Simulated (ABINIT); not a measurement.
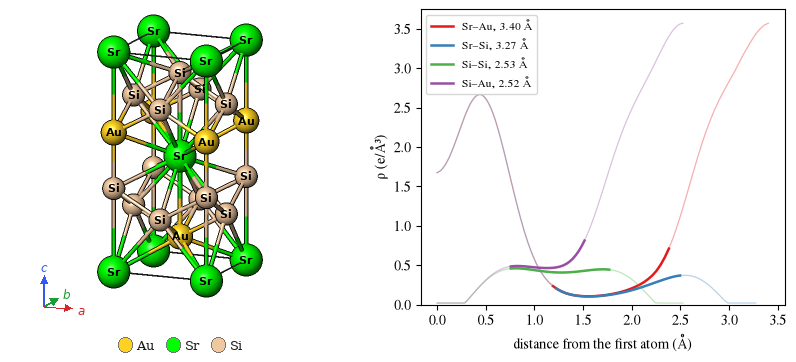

Figure. SrSi3Au. Valence pseudo-density along straight lines between neighbouring atoms. Thin, pale parts lie inside the atomic spheres. The structure is drawn too.

Space group I4mm; a structure from a database of computed crystals, not necessarily the ambient phase.

Computed with ABINIT Kohn-Sham DFT of a periodic cell, PBE, JTH PAW PBE v2.0 (ABINIT 10.8.3).

Core electrons are frozen (PAW), and the valence fields are smoothed inside the atomic spheres.

```xyz
10
Lattice="4.4276 0.0000 0.0000 0.0000 4.4276 0.0000 0.0000 0.0000 9.9097" Properties=species:S:1:pos:R:3 pbc="T T T"
Au    0.0000    0.0000    6.2752
Au    2.2138    2.2138    1.3204
Sr    0.0000    0.0000    9.9005
Sr    2.2138    2.2138    4.9456
Si    0.0000    2.2138    2.5352
Si    2.2138    0.0000    7.4900
Si    2.2138    0.0000    2.5352
Si    0.0000    2.2138    7.4900
Si    0.0000    0.0000    3.7512
Si    2.2138    2.2138    8.7061
```

Compare the contacts.

Sr–Au (3.40 Å): ρ at the midpoint is about 0.12 e/Å³.
Sr–Si (3.27 Å): ρ is about 0.11 e/Å³ halfway.
Si–Si (2.53 Å): ρ is about 0.41 e/Å³ halfway.
Si–Au (2.52 Å): ρ is about 0.48 e/Å³ halfway.

Run time: the PBE single point behind this (5 atoms in its input) took 9.9 min (wall time) on one thread of Arm Neoverse V1. Command: `abinit run.abi > log 2>&1`. The host was shared with other jobs.
